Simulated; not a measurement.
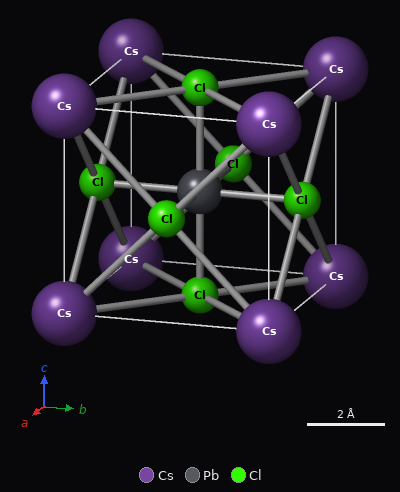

Fig. 1: The input geometry (ball-and-stick view of the cell of the calculation, seen slightly off an axis).

Phonon calculation, with input and output: CsPbCl₃

System: CsPbCl₃ (Pm-3m, 5 atoms in the cell).
Method: DFT PBEsol, scalar-relativistic, plane waves, PAW, no spin polarisation.

The structure derives from a Materials Project entry. It belongs to a series of runs on one base structure; here: dielectric tensors at the zone centre, without U.

**The input**
```yaml
crystal:
  lattice:
    - [5.6240465897, 0.0, 0.0]
    - [0.0, 5.6240465897, 0.0]
    - [0.0, 0.0, 5.6240465897]
  atoms:
    - { symbol: Cs, position: [0.0, 0.0, 0.0] }
    - { symbol: Pb, position: [0.5, 0.5, 0.5] }
    - { symbol: Cl, position: [0.0, 0.5, 0.5] }
    - { symbol: Cl, position: [0.5, 0.0, 0.5] }
    - { symbol: Cl, position: [0.5, 0.5, 0.0] }
basis:
  ecutwfc: 420
kpoints:
  mp_grid: { grid: [4, 4, 4] }
hamiltonian:
  xc: pbesol
scf:
  occupations: { method: fixed }
output: {}
phonons:
  method: dfpt
  dielectric: true
  rigid_motions: translations
```

Hardware: 8 threads of Arm Neoverse V2, 24 GiB of memory available, shared host.

Launched with:
```bash
dft run input.yaml --threads 8 --pin off --max-ram 14336MiB --backend cpu --events-out ev --progress --plain --runs-dir out
```

**The program's output**
```
Engine: dft, aarch64-unknown-linux-gnu
Pseudopotentials: kind: paw
Pseudopotential: Cs, paw, valence charge 9, recommended cutoff 420 eV (normal), Cs.paw
Pseudopotential: Pb, paw, valence charge 14, recommended cutoff 420 eV (normal), Pb.paw
Pseudopotential: Cl, paw, valence charge 7, recommended cutoff 420 eV (normal), Cl.paw
Functional definition: PBEsol
  exchange = pbesol_x
  correlation = pbesol_c
Crystal: 5 atoms, lattice volume = 177.888 Å³
Basis set: ecut = 420 eV, 3431 PW (Γ), exchange–correlation on 80×80×80 points (8 copies of the dense FFT grid, shifted against one another)
Bands: 27, of which v1, the nominal top of the filled ones, is band 22 counted from 1 (21 counted from 0)
Symmetry: 48 space group operations
k-points: 30 of 64 (irreducible under 2 space group operations, time reversal used)
Non-local potential: Cs, projectors of the file, l = 0: 3, l = 1: 2, l = 2: 2, l = 3: 2
Non-local potential: Pb, projectors of the file, l = 0: 2, l = 1: 2, l = 2: 2, l = 3: 2
Non-local potential: Cl, projectors of the file, l = 0: 2, l = 1: 2, l = 2: 2
PAW form: soft (Blöchl's): semilocal exchange-correlation on the pseudo side does not see the compensation charge
PAW frozen core: Cs, regenerated for the run's functional, and the local potential with it (the file was generated under x = pbe(κ = 0.804, μ = 0.2195149727645171), c = pbe(β = 0.06672455060314922))
PAW frozen core: Pb, regenerated for the run's functional, and the local potential with it (the file was generated under x = pbe(κ = 0.804, μ = 0.2195149727645171), c = pbe(β = 0.06672455060314922))
PAW frozen core: Cl, regenerated for the run's functional, and the local potential with it (the file was generated under x = pbe(κ = 0.804, μ = 0.2195149727645171), c = pbe(β = 0.06672455060314922))
PAW one-centre angular grid: Cs, 194 points (default); XC on 64 Gauss nodes
PAW one-centre angular grid: Pb, 590 points (default); XC on 64 Gauss nodes
PAW one-centre angular grid: Cl, 110 points (default); XC on 64 Gauss nodes
Initial density: superposition of atomic densities (neutral atoms: chi_scale 0, normalization atom), corrected by the library's trained network
Initial wavefunctions: pseudopotential atomic-orbital guess
Functional: x = pbesol(κ = 0.804, μ = 0.12345679012345678), c = pbesol(β = 0.046)
SCF iter   1: F=—  HF=-20530.609091 eV  |F-HF|=—  |Δ(HF+E_count)|=         —  Δρ=2.90e-3  dr2=2.37e-2  ethr=1.77e-3  ⟨swp⟩=4.9  Hψ=3383  notcnv=0  defer=76
preconditioner: auto → Resta (q_TF=auto, 2.162 Å⁻¹)  ε∞=2.9  [insulator: Δε(μ)=1.785 eV  Ē_g=13.084 eV  n_scr=26 (ndim 8)  ℏωp=18.0 eV  f_vac=0.063  ε∞_Penn≈2.9]
SCF iter   2: F=—  HF=-20530.601573 eV  |F-HF|=—  |Δ(HF+E_count)|=   7.52e-3  Δρ=9.57e-4  dr2=1.86e-3  ethr=5.38e-5  ⟨swp⟩=2.1  Hψ=1425  notcnv=0  defer=88
SCF iter   3: F=—  HF=-20530.601322 eV  |F-HF|=—  |Δ(HF+E_count)|=   2.51e-4  Δρ=3.23e-4  dr2=1.53e-4  ethr=4.24e-6  ⟨swp⟩=2.0  Hψ=1449  notcnv=0  defer=88
SCF iter   4: F=—  HF=-20530.601381 eV  |F-HF|=—  |Δ(HF+E_count)|=   5.89e-5  Δρ=7.41e-5  dr2=1.16e-5  ethr=3.47e-7  ⟨swp⟩=2.3  Hψ=1404  notcnv=0  defer=84
SCF iter   5: F=—  HF=-20530.601399 eV  |F-HF|=—  |Δ(HF+E_count)|=   1.80e-5  Δρ=1.50e-5  dr2=4.27e-7  ethr=2.64e-8  ⟨swp⟩=2.0  Hψ=1160  notcnv=0  defer=52
SCF iter   6: F=—  HF=-20530.601396 eV  |F-HF|=—  |Δ(HF+E_count)|=   3.46e-6  Δρ=1.83e-6  dr2=9.74e-9  ethr=9.71e-10  ⟨swp⟩=2.0  Hψ=1440  notcnv=0  defer=44
SCF iter   7: F=—  HF=-20530.601396 eV  |F-HF|=—  |Δ(HF+E_count)|=   1.04e-8  Δρ=5.23e-7  dr2=5.78e-10  ethr=2.21e-11  ⟨swp⟩=2.0  Hψ=1398  notcnv=0  defer=44
SCF iter   8: F=-20530.601396 eV  HF=-20530.601396 eV  |F-HF|=2.91e-11  |Δ(HF+E_count)|=  4.18e-10  Δρ=7.88e-8  dr2=1.61e-11  ethr=1.00e-12  ⟨swp⟩=15.1  Hψ=5900  notcnv=0
SCF 1 converged in 8 iterations: F = -20530.601396 eV  dr2 = 1.61e-11
  greatest PAW one-centre occupation: 0.983 electrons in one spin orbital (limit 2), on the Pb atom at site 1 (counted from 0), in its partial waves of l = 2
DFPT response loops at Γ: preconditioner auto → Resta (q_TF=auto, 2.162 Å⁻¹)  ε∞=5.7 (no band partly filled); β = 1.00, the filter's whole step (`scf.mixing.beta` (0.50) is not read by the response loops at its default; to damp them type it under 1.00, their step now; it binds the ground state too); Broyden in place of MSR1
── the response to a field inside a basis, on 10×10×10 k-points: an SCF that follows is theirs, and a resumed run solves both again ──
Bands: 23, of which v1, the nominal top of the filled ones, is band 22 counted from 1 (21 counted from 0)
k-points: 35 of 1000
Initial density: handed on by an earlier stage of this run
Initial wavefunctions: pseudopotential atomic-orbital guess (no wavefunctions were taken with the density)
Eigensolver: Dense (35 Hₖ)
SCF iter   1: F=—  HF=-20530.614413 eV  |F-HF|=—  |Δ(HF+E_count)|=         —  Δρ=3.97e-4  dr2=2.70e-4  ethr=1.00e-1
preconditioner: auto → Resta (q_TF=auto, 2.162 Å⁻¹)  ε∞=3.3  [insulator: Δε(μ)=2.137 eV  Ē_g=11.811 eV  n_scr=26 (ndim 8)  ℏωp=18.0 eV  f_vac=0.061  ε∞_Penn≈3.3]
SCF iter   2: F=—  HF=-20530.614351 eV  |F-HF|=—  |Δ(HF+E_count)|=   6.12e-5  Δρ=1.86e-4  dr2=4.45e-5  ethr=6.13e-7
SCF iter   3: F=—  HF=-20530.614343 eV  |F-HF|=—  |Δ(HF+E_count)|=   8.54e-6  Δρ=4.01e-5  dr2=3.38e-6  ethr=1.01e-7
SCF iter   4: F=—  HF=-20530.614342 eV  |F-HF|=—  |Δ(HF+E_count)|=   5.62e-7  Δρ=6.69e-6  dr2=1.69e-7  ethr=7.68e-9
SCF iter   5: F=-20530.614342 eV  HF=-20530.614342 eV  |F-HF|=2.76e-10  |Δ(HF+E_count)|=  5.28e-10  Δρ=1.76e-6  dr2=1.21e-8  ethr=3.84e-10
SCF 1 converged in 5 iterations: F = -20530.614342 eV  dr2 = 1.21e-8
DFPT response loops at Γ: preconditioner auto → Resta (q_TF=auto, 2.162 Å⁻¹)  ε∞=5.3 (no band partly filled); β = 1.00, the filter's whole step (`scf.mixing.beta` (0.50) is not read by the response loops at its default; to damp them type it under 1.00, their step now; it binds the ground state too); Broyden in place of MSR1
WARN: field response: inside a basis, on 10×10×10 points, no mesh in reach settles it: take ε∞, Z* and everything formed from them with what they may err, as stated (eps_inf_uncertainty, zstar_uncertainty_e), and compare with field_mesh: kpoints on a denser kpoints.mp_grid
WARN: field response: ε∞ stands inside a basis, on 10×10×10 points; the force constants stand on the 4×4×4 k-mesh, whose period is 9.39 times the interband length at k = (-0.5000, -0.5000, -0.5000), direct gap 1.840 eV, under 14: take them and everything formed from them as unconverged, and compare with a denser kpoints.mp_grid
SCF converged after 8 iterations
Free energy (F): -20530.601396 eV
Harris-Foulkes:  -20530.601396 eV  (|F-HF|=2.91e-11)
Internal energy: -20530.601396 eV  (E = F + TS)
E sigma→0 (E₀):  -20530.601396 eV
Fermi energy:    3.869577 eV
--- Per-component energies (eV) ---
  E_band       = -241.383349
  E_kinetic    = 911.166093
  E_local      = -2681.489326  (includes V_loc(G=0)·N_el)
  E_nonlocal   = 470.217321
  E_hartree    = 1012.625681
  E_xc         = -710.316528
  E_vxc        = -623.464913  (∫ρ·V_xc dr)
  E_paw        = -17161.108099  (= ΣΔE_a)
  E_vpaw       = -343.064262  (= ΣTr[D̂ρ^β])
  E_aug_tail   = 0.000328  (compensation charges beyond the density's cutoff)
  E_ewald      = -2372.138439
  E_core_change = 0.441573  (= ΣΔE_core)
  E_smearing   = -0.000000  (= −TS)
  E_closure    = 0.000000  (closes the sum)
  Σ components = -20530.601396   (vs F -20530.601396, Δ=0.00e0)
--- Band table (eV; the first three rows and the last of 30) ---
  k-point 0: bands = ["-17.4233", "-12.8768", "-12.8768", "-12.6387", "-12.6387", "-12.6387", "-11.1838", "-10.3188", "-10.3188", "-4.2021", "-4.2021", "-4.2021", "-2.7953", "-0.7507", "-0.7507", "-0.7507", "1.3112", "1.3112", "1.3112", "1.4155", "1.4155", "1.4155", "7.1282", "8.1425", "8.1425", "9.0259", "9.0259"]
  k-point 1: bands = ["-17.4222", "-12.8767", "-12.8275", "-12.6395", "-12.6395", "-12.6387", "-11.1071", "-10.4825", "-10.3178", "-4.1949", "-4.1913", "-4.1913", "-3.3747", "-0.7142", "-0.7142", "0.2727", "1.2523", "1.2605", "1.2605", "1.3610", "1.3610", "1.4982", "7.6313", "8.4319", "8.5490", "8.6618", "9.1306"]
  k-point 2: bands = ["-17.4212", "-12.8766", "-12.7764", "-12.6402", "-12.6402", "-12.6387", "-10.9225", "-10.7566", "-10.3168", "-4.1876", "-4.1804", "-4.1804", "-3.7299", "-0.6761", "-0.6761", "0.7304", "1.1957", "1.2090", "1.2090", "1.3070", "1.3070", "2.2132", "6.8023", "8.5043", "9.0586", "9.1177", "9.1177"]
  k-point 29: bands = ["-17.4179", "-12.7086", "-12.7086", "-12.6417", "-12.6417", "-12.6417", "-10.7534", "-10.7534", "-10.7534", "-5.1653", "-4.2554", "-4.2554", "-4.2554", "0.7350", "0.7350", "0.7350", "1.1827", "1.1827", "1.7396", "1.7396", "1.7396", "3.8696", "5.7097", "5.7097", "5.7097", "8.8944", "9.4148"]
--- Phonons (Γ-DFPT): 4 representative perturbations + reference, on 30 of 64 k-points (Σ response iterations 12) ---
  k mesh reduced under 2 symmetry operations, with k and −k counted as one. Each operation leaves every solved perturbation unchanged. A smaller set is not considered because the run solves the response to a homogeneous field
  ASR residual: 1.386e-4 → 0.000e0 eV/Å²; symmetrization residual: 1.185e-5 eV/Å²
  ASR residual per site (eV/Å²): 1.81e-5 1.39e-4 4.33e-5 4.33e-5 4.33e-5
  Γ frequencies (cm⁻¹): -26.31 -26.31 -26.31 -11.86 -11.86 -11.86 0.00 0.00 0.00 44.96 44.96 44.96 129.79 129.79 129.79
  ε∞ (high-frequency dielectric tensor):
        4.028498     0.000000     0.000000
        0.000000     4.028498     0.000000
        0.000000     0.000000     4.028498
  softest optical mode at Γ: -26.31 cm⁻¹; the repairs (sum rule, projections) moved no ω² at Γ by more than (1.30 cm⁻¹)²
  Born effective charges Z* (e; rows j = field, columns β = displacement):
    site 0:
         1.32178    0.00000   -0.00000
        -0.00000    1.32178    0.00000
        -0.00000    0.00000    1.32178
    site 1:
         3.95123    0.00000    0.00000
        -0.00000    3.95123    0.00000
        -0.00000    0.00000    3.95123
    site 2:
        -3.82384    0.00000   -0.00000
         0.00000   -0.72459    0.00000
         0.00000    0.00000   -0.72459
    site 3:
        -0.72459   -0.00000   -0.00000
        -0.00000   -3.82384    0.00000
        -0.00000    0.00000   -0.72459
    site 4:
        -0.72459   -0.00000   -0.00000
         0.00000   -0.72459    0.00000
        -0.00000    0.00000   -3.82384
  Z* charge neutrality: 2.437e-3 e pre-enforcement
  solved inside a basis spanned on kpoints, on 10×10×10 k-points, which do not settle them: ε∞ is read to err by 3.9e-2, Z* by 5.0e-2 e (field_mesh: kpoints solves on kpoints); Z* is corrected for what the basis lacks
  optical modes at Γ without the LO–TO term, one row a degenerate level:
      ω (cm⁻¹)  modes    IR ((D/Å)²/amu)
        -26.31      3             2.6636
        -11.86      3             0.0000
         44.96      3             0.5472
        129.79      3            33.5117
  optical modes at Γ + LO–TO along q̂ = [1.0000, 0.0000, 0.0000]:
      ω (cm⁻¹)  modes    IR ((D/Å)²/amu)
        -26.31      2             1.7757
        -11.86      3             0.0000
         10.74      1             0.0778
         44.96      2             0.3648
         47.43      1             0.0309
        129.79      2            22.3411
        228.57      1            12.1322
  optical modes at Γ + LO–TO along q̂ = [0.0000, 1.0000, 0.0000]:
      ω (cm⁻¹)  modes    IR ((D/Å)²/amu)
        -26.31      2             1.7757
        -11.86      3             0.0000
         10.74      1             0.0778
         44.96      2             0.3648
         47.43      1             0.0309
        129.79      2            22.3411
        228.57      1            12.1322
  optical modes at Γ + LO–TO along q̂ = [0.0000, 0.0000, 1.0000]:
      ω (cm⁻¹)  modes    IR ((D/Å)²/amu)
        -26.31      2             1.7757
        -11.86      3             0.0000
         10.74      1             0.0778
         44.96      2             0.3648
         47.43      1             0.0309
        129.79      2            22.3411
        228.57      1            12.1322
```

**Results in brief**

```csv
quantity,value
outcome,converged
space group (tolerance 0.01 Å),Pm-3m (221)
electrons treated,44
free energy,−20530.6014 eV
Fermi energy,3.870 eV
gap on the k-point mesh,1.84 eV
"ε∞ (xx, yy, zz)","4.03, 4.03, 4.03"
wall time,21 s (CPU time 2.5 min)
peak memory,1.2 GiB
```

**Remarks**

Warnings of the run: the k-point mesh is coarse for the field response. Spin–orbit coupling is left out, which matters for Pb.
